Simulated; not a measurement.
**RPA@PBE/STO-3G run of CO2 (carbon dioxide)**

Aim: the vertical ionisation energy of CO2 (carbon dioxide) at RPA@PBE/STO-3G, from 2 runs. 

The results are computed with an electronic-structure code.

43 further runs of the same task are left out: 7 that didn't finish, 36 set aside as unsound or not needed.

**Experimental background.**

NIST CCCBDB quotes, for the gas: vertical ionisation energy 13.78 eV.

How close the calculation comes is told below.

### 1 The structure to begin with

CO2 has 3 atoms, charge 0, and is taken as a singlet. SMILES: `O=C=O`. The coordinates come from a PBE0-D4/def2-TZVP relaxation.

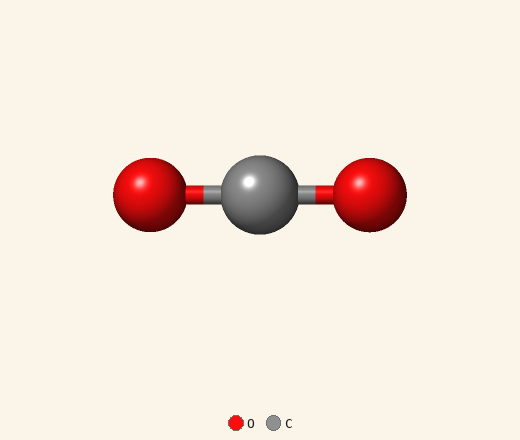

The structure, seen from a chosen angle (oxygen red, carbon grey).

### 2 The energy at RPA@PBE/STO-3G

molecule.yaml

```yaml
crystal:
  periodic: [false, false, false]
  atoms:
    - {symbol: O, position_ang: [0.371620, -1.091900, 0.088230]}
    - {symbol: C, position_ang: [0.000120, 0.000050, 0.000070]}
    - {symbol: O, position_ang: [-0.371750, 1.091850, -0.088290]}
basis:
  gaussian: {orbitals: STO-3G}
hamiltonian: {xc: pbe}
correlation: {method: rpa, frozen_orbitals: {C: 1, O: 1}}
accuracy: high
```

Launch:

```bash
$ dft run molecule.yaml --threads 1 --pin off --max-ram 3480MiB --events-out events.jsonl --progress --plain --runs-dir runs
```

Standard output:

```text
Warning: RAYON_NUM_THREADS=1 ignored (pool sized by the plan → 1); use --threads N
Functional definition: PBE
  name "PBE"
  parameter kappa = 0.804
  parameter beta = 0.06672455060314922
  exchange = pbe_x(kappa = kappa, mu = beta*pi^2/3)
  correlation = pbe_c(beta = beta)
252 factors; integrals over basis functions are off by at most 2.2e-8 eV
mean field evaluation 1: about -5054.0883 eV, gradient 2.5e1 eV
mean field evaluation 2: about -5054.0343 eV, gradient 2.5e1 eV
mean field evaluation 4: about -5055.7697 eV, gradient 3.5e-1 eV
mean field evaluation 8: about -5055.7699 eV, gradient 3.4e-3 eV
mean field evaluation 16: about -5055.7699 eV, gradient 8.6e-9 eV
mean field -5055.76986844 eV, -185.7961157413 hartree, gradient 8.6e-9 eV, S^2 0.000000; 0 other end points of the search recorded, 0 dependent functions left out
3 core orbitals not correlated: weight in the atoms' cores, before any rotation towards them, 1.000 or more for the frozen orbitals, at most 0.000 for the correlated occupied ones
reference -5035.23178772 eV, -185.0413551959 hartree; 8, 8 occupied and 4, 4 virtual orbitals, 252 factors
Total energy: -5043.52539268 eV, -185.3461395565 hartree
```

It took 0.69 s on 1 thread of Intel Xeon Platinum 8488C (Sapphire Rapids), shared host.

### 3 The doublet cation, same level

in.yaml

```yaml
basis:
  gaussian: {orbitals: STO-3G}
crystal:
  periodic: [false, false, false]
  atoms:
    - {symbol: O, position_ang: [0.371620, -1.091900, 0.088230]}
    - {symbol: C, position_ang: [0.000120, 0.000050, 0.000070]}
    - {symbol: O, position_ang: [-0.371750, 1.091850, -0.088290]}
total_charge: 1
magnetization: {spin_polarized: true, initial_magnetization: 1}
hamiltonian: {xc: pbe}
correlation: {method: rpa, frozen_orbitals: {C: 1, O: 1}}
accuracy: high
```

Launch:

```bash
$ dft run in.yaml --threads 1 --pin off --max-ram 3480MiB --events-out events.jsonl --progress --plain --runs-dir runs
```

Standard output (excerpt; [...] marks lines left out):

```text
Warning: RAYON_NUM_THREADS=1 ignored (pool sized by the plan → 1); use --threads N
[... 2 set-up lines as earlier in the session ...]
[...]
251 factors; integrals over basis functions are off by at most 2.2e-8 eV
[...]
mean field -5044.34468719 eV, -185.3762480746 hartree, gradient 5.1e-11 eV, S^2 0.761293; 6 other end points of the search recorded, 0 dependent functions left out
3 core orbitals not correlated: weight in the atoms' cores, before any rotation towards them, 1.000 or more for the frozen orbitals, at most 0.000 for the correlated occupied ones
reference -5025.42006773 eV, -184.6807811369 hartree; 8, 7 occupied and 4, 5 virtual orbitals, 251 factors
Total energy: -5033.84499748 eV, -184.9903915946 hartree
```

Run time: 49 s. Hardware: 1 thread of Intel Xeon Platinum 8488C (Sapphire Rapids), shared host; peak memory 0.12 GiB.

### 4 Outcome

At RPA@PBE/STO-3G, 3 core orbitals frozen:

| quantity | value |
| --- | --- |
| singlet CO2: total energy | -185.34614 Eh |
| singlet CO2: RPA correlation energy (valence) | -304.8 mEh |
| doublet cation: total energy | -184.99039 Eh |
| doublet cation: RPA correlation energy (valence) | -309.6 mEh |
| doublet cation: ⟨S²⟩ of the reference determinant | 0.761 |
| vertical ionisation energy (to the doublet cation) | 9.680 eV |

The vertical ionisation energy comes to 9.68 eV (223 kcal/mol). The measured vertical value is 13.78 eV (NIST CCCBDB): this level is 4.10 eV (30 %) too low. In a minimal basis such a difference can be off by several eV, whatever the method.
